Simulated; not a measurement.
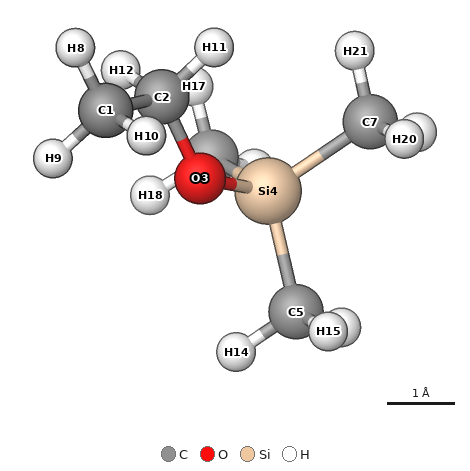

Fig. 1: The starting structure (ball-and-stick view, seen at a tilt; atoms are numbered from 1 in the order of the input).

**Molecular dynamics, with input and output: C5H14OSi**

The run: molecular dynamics of C5H14OSi, SMILES CCO[Si](C)(C)C. Method and program: RKS BLYP-d4/6-31G*.

The geometry comes from this level: PBE0-D4/def2-TZVP. Figures and captions count atoms from 1; the log counts them from 0 in places.

### Log
```
Functional definition: BLYP
  name "BLYP"
  cite "Becke, Phys. Rev. A 38, 3098 (1988) doi:10.1103/PhysRevA.38.3098"
  cite "Lee, Yang & Parr, Phys. Rev. B 37, 785 (1988) doi:10.1103/PhysRevB.37.785"
  parameter beta = 0.0042
  parameter a = 0.04918
  parameter b = 0.132
  parameter c = 0.2533
  parameter d = 0.349
  exchange = b88_x(beta = beta)
  correlation = lyp_c(a = a, b = b, c = c, d = d)
1800 factors; their error is unknown
mean field evaluation 1: about -15310.6133 eV, gradient 1.0e2 eV
mean field evaluation 2: about -15278.2858 eV, gradient 1.5e2 eV
mean field evaluation 4: about -15335.2171 eV, gradient 9.6e0 eV
mean field evaluation 8: about -15335.4043 eV, gradient 1.6e-1 eV
mean field evaluation 16: about -15335.2744 eV, gradient 6.9e-4 eV
mean field -15335.27443515 eV, -563.5609408692 hartree, gradient 3.4e-5 eV, S^2 0.000000; 0 other end points of the search recorded, 0 dependent functions left out
the calculation of the forces begins
reference -15335.27479703 eV, -563.5609541682 hartree; 33, 33 occupied and 104, 104 virtual orbitals, 1800 factors
md step     0: t =     0.00 fs  T =   666.7 K  F+E_penalty+E_count = -15336.28024614 eV  E_kin = 1.809640 eV  (30 SCF iters)
these checks for a lower state are left out or cut short: starts, cluster_reference, orbital_swaps, neighbouring_geometries, increment
1800 factors; their error is unknown
mean field -15335.25435394 eV, -563.5602028984 hartree, gradient 1.7e-5 eV, S^2 0.000000; 0 other end points of the search recorded, 0 dependent functions left out
the calculation of the forces begins
reference -15335.25471702 eV, -563.5602162414 hartree; 33, 33 occupied and 104, 104 virtual orbitals, 1800 factors
md step     1: t =     0.50 fs  T =   647.3 K  F+E_penalty+E_count = -15336.25950575 eV  E_kin = 1.757061 eV  (30 SCF iters, 3 dispersion substeps)
[... from here on the SCF iterations and repeated set-up lines of each step are left out, up to the last step ...]
md step     2: t =     1.00 fs  T =   598.7 K  F+E_penalty+E_count = -15336.16024207 eV  E_kin = 1.625152 eV  (29 SCF iters, 3 dispersion substeps)
md step     3: t =     1.50 fs  T =   550.1 K  F+E_penalty+E_count = -15336.01080075 eV  E_kin = 1.493229 eV  (30 SCF iters, 3 dispersion substeps)
md step     4: t =     2.00 fs  T =   503.4 K  F+E_penalty+E_count = -15335.84610446 eV  E_kin = 1.366362 eV  (29 SCF iters, 3 dispersion substeps)
md step     5: t =     2.50 fs  T =   456.9 K  F+E_penalty+E_count = -15335.69358597 eV  E_kin = 1.240228 eV  (30 SCF iters, 3 dispersion substeps)
md step     6: t =     3.00 fs  T =   402.9 K  F+E_penalty+E_count = -15335.56975462 eV  E_kin = 1.093530 eV  (30 SCF iters, 3 dispersion substeps)
md step     7: t =     3.50 fs  T =   360.4 K  F+E_penalty+E_count = -15335.48445714 eV  E_kin = 0.978336 eV  (29 SCF iters, 3 dispersion substeps)
md step     8: t =     4.00 fs  T =   346.3 K  F+E_penalty+E_count = -15335.43545605 eV  E_kin = 0.940061 eV  (30 SCF iters, 3 dispersion substeps)
md step     9: t =     4.50 fs  T =   351.7 K  F+E_penalty+E_count = -15335.41827115 eV  E_kin = 0.954721 eV  (30 SCF iters, 3 dispersion substeps)
md step    10: t =     5.00 fs  T =   379.2 K  F+E_penalty+E_count = -15335.42844584 eV  E_kin = 1.029209 eV  (30 SCF iters, 3 dispersion substeps)
md step    11: t =     5.50 fs  T =   397.7 K  F+E_penalty+E_count = -15335.45769103 eV  E_kin = 1.079412 eV  (30 SCF iters, 3 dispersion substeps)
md step    12: t =     6.00 fs  T =   404.4 K  F+E_penalty+E_count = -15335.48384919 eV  E_kin = 1.097649 eV  (30 SCF iters, 3 dispersion substeps)
md step    13: t =     6.50 fs  T =   419.4 K  F+E_penalty+E_count = -15335.48259414 eV  E_kin = 1.138474 eV  (29 SCF iters, 3 dispersion substeps)
md step    14: t =     7.00 fs  T =   399.1 K  F+E_penalty+E_count = -15335.43991439 eV  E_kin = 1.083247 eV  (30 SCF iters, 3 dispersion substeps)
md step    15: t =     7.50 fs  T =   373.4 K  F+E_penalty+E_count = -15335.36306151 eV  E_kin = 1.013465 eV  (30 SCF iters, 3 dispersion substeps)
md step    16: t =     8.00 fs  T =   362.5 K  F+E_penalty+E_count = -15335.27890375 eV  E_kin = 0.983991 eV  (31 SCF iters, 3 dispersion substeps)
md step    17: t =     8.50 fs  T =   350.5 K  F+E_penalty+E_count = -15335.22736545 eV  E_kin = 0.951315 eV  (30 SCF iters, 3 dispersion substeps)
md step    18: t =     9.00 fs  T =   357.0 K  F+E_penalty+E_count = -15335.23980487 eV  E_kin = 0.969027 eV  (31 SCF iters, 3 dispersion substeps)
md step    19: t =     9.50 fs  T =   398.9 K  F+E_penalty+E_count = -15335.31984187 eV  E_kin = 1.082851 eV  (30 SCF iters, 3 dispersion substeps)
md step    20: t =    10.00 fs  T =   450.0 K  F+E_penalty+E_count = -15335.44796499 eV  E_kin = 1.221569 eV  (31 SCF iters, 3 dispersion substeps)
md step    21: t =    10.50 fs  T =   490.1 K  F+E_penalty+E_count = -15335.58612193 eV  E_kin = 1.330265 eV  (30 SCF iters, 3 dispersion substeps)
md step    22: t =    11.00 fs  T =   514.7 K  F+E_penalty+E_count = -15335.68993812 eV  E_kin = 1.397086 eV  (29 SCF iters, 3 dispersion substeps)
md step    23: t =    11.50 fs  T =   564.2 K  F+E_penalty+E_count = -15335.73011496 eV  E_kin = 1.531452 eV  (30 SCF iters, 3 dispersion substeps)
md step    24: t =    12.00 fs  T =   541.1 K  F+E_penalty+E_count = -15335.69284289 eV  E_kin = 1.468717 eV  (30 SCF iters, 3 dispersion substeps)
md step    25: t =    12.50 fs  T =   499.6 K  F+E_penalty+E_count = -15335.58997628 eV  E_kin = 1.356103 eV  (30 SCF iters, 3 dispersion substeps)
md step    26: t =    13.00 fs  T =   476.4 K  F+E_penalty+E_count = -15335.45432140 eV  E_kin = 1.293101 eV  (30 SCF iters, 3 dispersion substeps)
md step    27: t =    13.50 fs  T =   452.8 K  F+E_penalty+E_count = -15335.31491124 eV  E_kin = 1.228978 eV  (31 SCF iters, 3 dispersion substeps)
md step    28: t =    14.00 fs  T =   433.9 K  F+E_penalty+E_count = -15335.20323368 eV  E_kin = 1.177849 eV  (30 SCF iters, 3 dispersion substeps)
md step    29: t =    14.50 fs  T =   402.7 K  F+E_penalty+E_count = -15335.14229539 eV  E_kin = 1.093225 eV  (31 SCF iters, 3 dispersion substeps)
these checks for a lower state are left out or cut short: starts, cluster_reference, orbital_swaps, neighbouring_geometries, increment
1800 factors; their error is unknown
mean field -15334.15118617 eV, -563.5196622306 hartree, gradient 2.6e-5 eV, S^2 0.000000; 0 other end points of the search recorded, 0 dependent functions left out
the calculation of the forces begins
reference -15334.15156191 eV, -563.5196760389 hartree; 33, 33 occupied and 104, 104 virtual orbitals, 1800 factors
1800 factors; their error is unknown
mean field evaluation 256: about -15271.8479 eV, gradient 1.6e2 eV
mean field -15334.15118617 eV, -563.5196622306 hartree, gradient 3.5e-5 eV, S^2 0.000000; 1 other end points of the search recorded, 0 dependent functions left out
the calculation of the forces begins
reference -15334.15156191 eV, -563.5196760389 hartree; 33, 33 occupied and 104, 104 virtual orbitals, 1800 factors
md step    30: t =    15.00 fs  T =   414.3 K  F+E_penalty+E_count = -15335.13034837 eV  E_kin = 1.124470 eV  (32 SCF iters, 3 dispersion substeps)
```

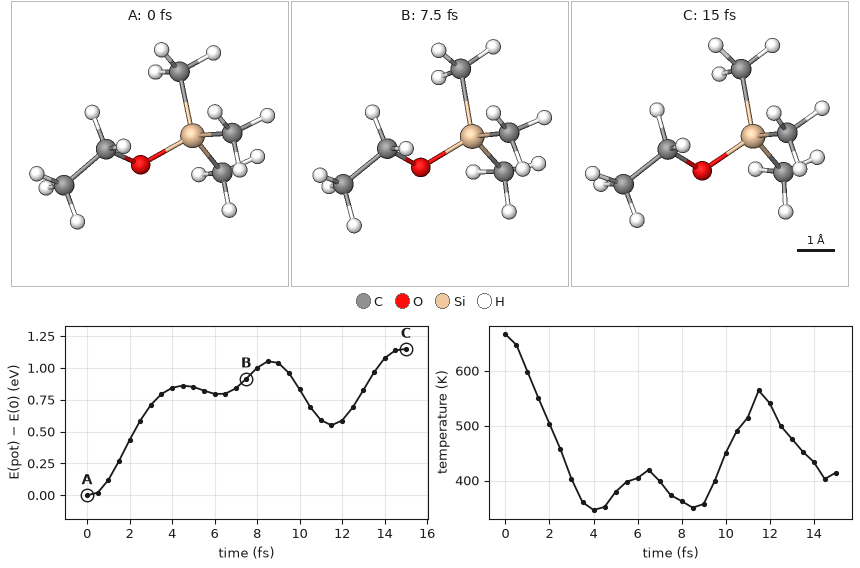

Fig. 2: Frames of the molecular dynamics (ball-and-stick, seen at a tilt) above the curves, on which the letters mark them. The trajectory kept here has 31 frames over 15 fs. The temperature starts at 667 K, ranges from 346 to 667 K and averages 443 K over the second half. The potential energy ends 1.150 eV above its first value. After an unweighted best fit of the last frame on the first, the root-mean-square displacement is 0.19 Å, and H13 has moved furthest (0.33 Å).

```
Total energy: -15335.13072412 eV, -563.5556595863 hartree
Atom 0 at     0.791659    -2.713607    -1.271192 Å, force    -0.771344    -3.142978     1.635245 eV/Å
Atom 1 at     0.714490    -1.672946    -0.150218 Å, force    -2.414383    -0.371501     0.216596 eV/Å
Atom 2 at     0.150237    -0.474205    -0.836233 Å, force    -0.109792    -0.242530     1.117062 eV/Å
Atom 3 at    -0.321042     0.847255     0.161738 Å, force     0.724666    -0.595874     0.620521 eV/Å
Atom 4 at    -1.134201     2.074740    -1.045046 Å, force    -1.690092     0.054158     0.186055 eV/Å
Atom 5 at    -1.593138     0.461862     1.598723 Å, force    -1.152329    -1.881588    -1.402666 eV/Å
Atom 6 at     1.320283     1.371189     0.943048 Å, force     1.371604     1.508573     2.398193 eV/Å
Atom 7 at     1.260542    -3.738826    -0.906968 Å, force    -0.206140     1.895669    -0.545678 eV/Å
Atom 8 at    -0.191657    -3.100378    -1.686011 Å, force     0.455917     0.952920     0.528059 eV/Å
Atom 9 at     1.324696    -2.278739    -2.068235 Å, force     1.123892     0.363889    -1.362691 eV/Å
Atom 10 at     1.690015    -1.519090     0.352256 Å, force    -0.078151     0.369015    -0.323811 eV/Å
Atom 11 at    -0.043232    -2.002126     0.677166 Å, force     1.127529     0.352694    -1.040309 eV/Å
Atom 12 at    -1.637697     3.040998    -0.673953 Å, force     1.254674    -0.914763    -0.198597 eV/Å
Atom 13 at    -2.059586     1.513881    -1.368501 Å, force     0.557447     0.042369    -0.021531 eV/Å
Atom 14 at    -0.545549     2.210030    -1.965073 Å, force     0.067779     0.335212     0.127127 eV/Å
Atom 15 at    -1.847529     1.252546     2.295219 Å, force    -0.055302     0.796834     0.000128 eV/Å
Atom 16 at    -1.391141    -0.416674     2.265582 Å, force     0.410311     0.311094    -0.501483 eV/Å
Atom 17 at    -2.568892     0.125315     1.047515 Å, force     1.127225     0.696623     0.825558 eV/Å
Atom 18 at     0.979356     2.274978     1.648441 Å, force     0.978827    -1.151817    -1.306157 eV/Å
Atom 19 at     2.131360     1.711140     0.229760 Å, force    -0.963671     0.177302     0.277854 eV/Å
Atom 20 at     1.986924     0.734795     1.691657 Å, force    -1.758665     0.444697    -1.229474 eV/Å
Dipole moment:    -0.049578     0.004302     0.184158 e Å
```

### Trajectory as extended XYZ (Å, eV, eV/Å), 5 of the 31 frames kept, from step=0 to step=30
```
21
Properties=species:S:1:pos:R:3:forces:R:3 step=0 time_fs=0.0 energy=-15336.28025 temperature=666.7
C     0.8749   -2.7212   -1.2560    0.0457  -0.1758  -0.1517
C     0.6458   -1.7009   -0.1677    0.1847  -0.2767   0.3701
O     0.0601   -0.5466   -0.7231   -0.1525  -0.0846  -0.9034
Si   -0.3170    0.8143    0.1392   -0.1099   0.4216   0.2976
C    -1.0637    1.9822   -1.1030   -0.0279   0.0506  -0.0334
C    -1.5401    0.4022    1.4937   -0.0499   0.0120   0.0461
C     1.2282    1.5437    0.9013    0.0403   0.0487   0.0267
H     1.3278   -3.6267   -0.8446    0.1489  -0.3077   0.1140
H    -0.0706   -2.9906   -1.7310   -0.3002  -0.0953  -0.1699
H     1.5393   -2.3180   -2.0230    0.2118   0.1188  -0.2628
H     1.6005   -1.4497    0.3155    0.3092   0.0566   0.1820
H    -0.0076   -2.1228    0.6087   -0.1873  -0.1498   0.2739
H    -1.3497    2.9264   -0.6319   -0.1023   0.3108   0.1174
H    -1.9568    1.5465   -1.5577   -0.2809  -0.1072  -0.1591
H    -0.3532    2.2043   -1.9028    0.1974   0.0892  -0.2621
H    -1.8352    1.3056    2.0351   -0.1179   0.2683   0.1945
H    -1.1171   -0.2929    2.2241    0.1001  -0.2211   0.2358
H    -2.4450   -0.0516    1.0812   -0.2928  -0.1460  -0.0988
H     0.9961    2.4725    1.4303   -0.0379   0.3013   0.1776
H     1.9737    1.7720    0.1351    0.2528   0.0796  -0.2154
H     1.6852    0.8620    1.6238    0.1686  -0.1934   0.2212
21
Properties=species:S:1:pos:R:3:forces:R:3 step=8 time_fs=4.0 energy=-15335.43546 temperature=346.3
C     0.8394   -2.7187   -1.2757    0.4140  -1.4075   0.6166
C     0.6477   -1.6767   -0.1709    0.5287  -1.7634   0.9421
O     0.1066   -0.5478   -0.7433   -1.5539   1.1913  -0.8831
Si   -0.3188    0.8135    0.1305    0.1695   0.6768   1.2385
C    -1.0851    2.0098   -1.0715   -0.6518   1.0081  -0.5924
C    -1.5597    0.4244    1.5520   -0.1356  -1.9218  -1.5294
C     1.2487    1.4851    0.9051    0.5872   0.9439   1.2125
H     1.4676   -3.6174   -0.8654   -1.7447   0.7605  -0.4329
H    -0.1719   -2.8960   -1.7501    0.8823  -0.6245   0.5020
H     1.5001   -2.4048   -2.0703    0.3049   0.9077  -0.5686
H     1.6238   -1.3876    0.2526    0.2108  -0.3650   0.4173
H    -0.0061   -2.1582    0.6671    0.7347   0.7698  -0.9172
H    -1.3867    3.0694   -0.7127    0.0049  -1.6923  -0.0915
H    -1.9290    1.4243   -1.5171   -0.1058   0.7246   0.2347
H    -0.4453    2.2324   -1.9343    0.4166  -0.1737  -0.1336
H    -1.9291    1.2882    2.0952    0.1416   0.3369   0.4458
H    -1.0770   -0.3836    2.2168   -0.9832   1.0283  -0.5496
H    -2.4730    0.0003    0.9729    1.0208   0.1736   1.1026
H     0.9763    2.4923    1.3916    0.1846  -1.2814   0.1160
H     1.9674    1.8646    0.1417    0.1419  -0.7778   0.1930
H     1.7276    0.7460    1.6875   -0.5675   1.4857  -1.3227
21
Properties=species:S:1:pos:R:3:forces:R:3 step=15 time_fs=7.5 energy=-15335.36306 temperature=373.4
C     0.8174   -2.7242   -1.2723    1.5860   1.9187  -1.7125
C     0.6530   -1.6690   -0.1588    2.1844  -0.6785  -0.7905
O     0.1295   -0.5324   -0.7684   -1.7278   1.0861  -0.3844
Si   -0.3200    0.8177    0.1319    0.6622   0.9523   1.5842
C    -1.1051    2.0488   -1.0443    0.8393  -1.5488  -1.9971
C    -1.5804    0.4361    1.5875    0.4702   0.7094  -1.2273
C     1.2734    1.4441    0.9218   -0.6424   2.0870  -1.9786
H     1.3913   -3.5415   -0.8880   -0.1990  -1.4389   0.3523
H    -0.1647   -2.8810   -1.7241   -0.1588  -0.7895   0.0787
H     1.5069   -2.3658   -2.1769   -1.2366  -0.0828   1.6782
H     1.6696   -1.3841    0.2599   -0.6561  -0.5401   0.0718
H     0.0354   -2.1261    0.6193   -0.3592   0.1765   0.4813
H    -1.4300    3.0321   -0.8095   -0.7948   0.9118   1.1054
H    -1.9146    1.3998   -1.4375   -0.4288   0.6066  -0.1078
H    -0.4837    2.2621   -1.9577    0.0618  -0.5195   0.4690
H    -1.9853    1.3025    2.1874    0.6829  -0.6121  -0.4014
H    -1.1490   -0.3640    2.1953   -0.2491  -0.0965   0.3967
H    -2.4037    0.0656    0.9800   -0.7588  -0.5525   0.2160
H     0.9783    2.3989    1.3680   -0.1203   0.1184   0.9008
H     2.0030    1.8424    0.1802    0.0100  -0.6901  -0.0774
H     1.7490    0.8021    1.6001    0.8348  -1.0174   1.3426
21
Properties=species:S:1:pos:R:3:forces:R:3 step=22 time_fs=11.0 energy=-15335.68994 temperature=514.7
C     0.8076   -2.7197   -1.2734    0.3186   0.7171  -0.1018
C     0.6846   -1.6716   -0.1487   -0.1604  -0.1727  -2.5503
O     0.1400   -0.5046   -0.7978   -1.0136   0.3639   0.3314
Si   -0.3204    0.8290    0.1446    0.7778   0.3569   1.3737
C    -1.1179    2.0665   -1.0389   -0.3877  -0.5235  -0.9950
C    -1.5924    0.4492    1.6013    0.9680  -0.2153  -1.0749
C     1.2937    1.4151    0.9322    0.0730  -0.1110  -0.4508
H     1.3018   -3.5950   -0.8916    0.2945  -0.9617   0.2295
H    -0.1620   -2.9715   -1.7034   -0.4417  -0.1704   0.1438
H     1.4020   -2.3391   -2.1185    0.1860   0.1858   0.1101
H     1.6452   -1.4435    0.2708    0.9427   0.1940   0.5375
H     0.0342   -2.0718    0.5906   -0.8942  -0.2725   1.2294
H    -1.5479    3.0533   -0.8016    0.1687  -0.1878   0.7459
H    -1.9720    1.4421   -1.3898   -0.0438   0.2989  -0.1792
H    -0.5138    2.2511   -1.9477    0.1695  -0.2291   0.1246
H    -1.9448    1.2582    2.2500    0.2326   0.3618  -0.0940
H    -1.2609   -0.3848    2.2300    0.1413  -0.1267   0.1489
H    -2.4302    0.0961    1.0248   -1.0996  -0.4039  -0.1650
H     0.9821    2.2923    1.4507   -0.1148   1.1910   1.0423
H     2.0557    1.7527    0.2416    0.2419   0.2653  -0.9072
H     1.8772    0.7910    1.6080   -0.3586  -0.5600   0.5011
21
Properties=species:S:1:pos:R:3:forces:R:3 step=30 time_fs=15.0 energy=-15335.13035 temperature=414.3
C     0.7917   -2.7136   -1.2712   -0.7713  -3.1430   1.6352
C     0.7145   -1.6729   -0.1502   -2.4144  -0.3715   0.2166
O     0.1502   -0.4742   -0.8362   -0.1098  -0.2425   1.1171
Si   -0.3210    0.8473    0.1617    0.7247  -0.5959   0.6205
C    -1.1342    2.0747   -1.0450   -1.6901   0.0542   0.1861
C    -1.5931    0.4619    1.5987   -1.1523  -1.8816  -1.4027
C     1.3203    1.3712    0.9430    1.3716   1.5086   2.3982
H     1.2605   -3.7388   -0.9070   -0.2061   1.8957  -0.5457
H    -0.1917   -3.1004   -1.6860    0.4559   0.9529   0.5281
H     1.3247   -2.2787   -2.0682    1.1239   0.3639  -1.3627
H     1.6900   -1.5191    0.3523   -0.0782   0.3690  -0.3238
H    -0.0432   -2.0021    0.6772    1.1275   0.3527  -1.0403
H    -1.6377    3.0410   -0.6740    1.2547  -0.9148  -0.1986
H    -2.0596    1.5139   -1.3685    0.5574   0.0424  -0.0215
H    -0.5455    2.2100   -1.9651    0.0678   0.3352   0.1271
H    -1.8475    1.2525    2.2952   -0.0553   0.7968   0.0001
H    -1.3911   -0.4167    2.2656    0.4103   0.3111  -0.5015
H    -2.5689    0.1253    1.0475    1.1272   0.6966   0.8256
H     0.9794    2.2750    1.6484    0.9788  -1.1518  -1.3062
H     2.1314    1.7111    0.2298   -0.9637   0.1773   0.2779
H     1.9869    0.7348    1.6917   -1.7587   0.4447  -1.2295
```

This output came from the following input.

### Input
```yaml
crystal:
  periodic: [false, false, false]
  atoms:
    - {symbol: C, position_ang: [0.874888, -2.721209, -1.256028]}
    - {symbol: C, position_ang: [0.645814, -1.700890, -0.167712]}
    - {symbol: O, position_ang: [0.060105, -0.546648, -0.723066]}
    - {symbol: Si, position_ang: [-0.316980, 0.814335, 0.139215]}
    - {symbol: C, position_ang: [-1.063750, 1.982154, -1.103000]}
    - {symbol: C, position_ang: [-1.540062, 0.402190, 1.493677]}
    - {symbol: C, position_ang: [1.228230, 1.543733, 0.901287]}
    - {symbol: H, position_ang: [1.327772, -3.626711, -0.844610]}
    - {symbol: H, position_ang: [-0.070641, -2.990551, -1.731001]}
    - {symbol: H, position_ang: [1.539262, -2.317998, -2.022972]}
    - {symbol: H, position_ang: [1.600492, -1.449676, 0.315476]}
    - {symbol: H, position_ang: [-0.007574, -2.122808, 0.608721]}
    - {symbol: H, position_ang: [-1.349669, 2.926442, -0.631905]}
    - {symbol: H, position_ang: [-1.956756, 1.546542, -1.557686]}
    - {symbol: H, position_ang: [-0.353176, 2.204332, -1.902814]}
    - {symbol: H, position_ang: [-1.835208, 1.305557, 2.035103]}
    - {symbol: H, position_ang: [-1.117074, -0.292868, 2.224132]}
    - {symbol: H, position_ang: [-2.444952, -0.051645, 1.081191]}
    - {symbol: H, position_ang: [0.996056, 2.472492, 1.430277]}
    - {symbol: H, position_ang: [1.973661, 1.772043, 0.135054]}
    - {symbol: H, position_ang: [1.685161, 0.861983, 1.623761]}
basis:
  gaussian: {orbitals: "6-31G*"}
hamiltonian: {xc: {name: BLYP}, dispersion: d4}
md: {timestep: 0.5 fs, n_steps: 30, ensemble: nvt_langevin, temperature: 700, initial_velocities: maxwell_boltzmann, friction: 0.01, seed: 93}
```

Run as:
```bash
dft run in.yaml --threads 2 --pin off --events-out ev --progress --plain --max-ram 32768MiB --backend cpu
```

### Results in brief

| quantity | value |
| --- | --- |
| outcome | finished |
| mean temperature over the second half | 443 K |
| trajectory | 30 steps, 15 fs |
| ensemble | nvt_langevin |
| temperature in the input | 700 K |
| time step | 0.5 fs |
| potential energy (last step) | −15335.1307 eV |
| mean-field energy (last step) | −15334.1516 eV |
| dispersion energy (last step) | −0.9792 eV |
| SCF solution under orbital rotations (last step) | stable |
| largest force (length of the vector) (last step) | 3.626 eV/Å |
| dipole moment (last step) | 0.92 D |
| hardware | 2 CPU threads, shared host |
| wall time | 97 s (CPU time 3.1 min) |
| peak memory | 0.97 GiB |

So short a trajectory is not equilibrated. The logged temperature at the start can lie below the typed one, since it is counted over all degrees of freedom. The mean temperature stays far from the 700 K of the thermostat over the second half: the run isn't equilibrated.

Hardware: 2 threads of AMD EPYC 7R13. The machine was shared with other jobs. The program was a development build.
